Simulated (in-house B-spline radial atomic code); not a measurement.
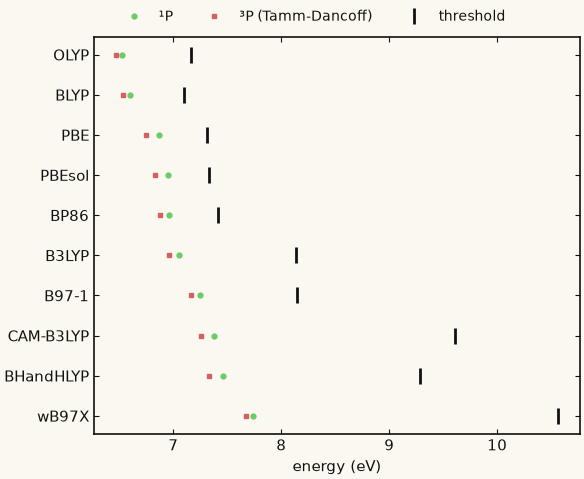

The closed-shell system Og, [Rn] 5f14 6d10 7s2 7p6. All runs are linear response, non-relativistic, without spin-orbit coupling, computed with an in-house B-spline radial code. The plot shows the lowest ¹P (full response) and ³P (Tamm-Dancoff) excitations, 7p→8s, by B3LYP, B97-1, BHandHLYP, BLYP, BP86, CAM-B3LYP, OLYP, PBE, PBEsol and wB97X, with each method's ionisation threshold.

Question: How far do the methods spread?

Answer: The ¹P energy runs from 6.52 eV (OLYP) to 7.74 eV (wB97X), the ³P energy from 6.47 eV (OLYP) to 7.67 eV (wB97X). The gap between the two (full singlet less Tamm-Dancoff triplet) is smallest for OLYP (0.0517 eV) and largest for PBE (0.125 eV). The thresholds spread from 7.10 eV to 10.6 eV. Relativity, absent here, matters at this nuclear charge. Spin-orbit splitting, absent here, is large and would split and mix these terms.

Time and hardware: 9 timed runs behind this took 8.6 to 15 s of wall time each (median 11 s), on one thread of Arm Neoverse N1. The hosts were shared with other jobs, which can slow a run.
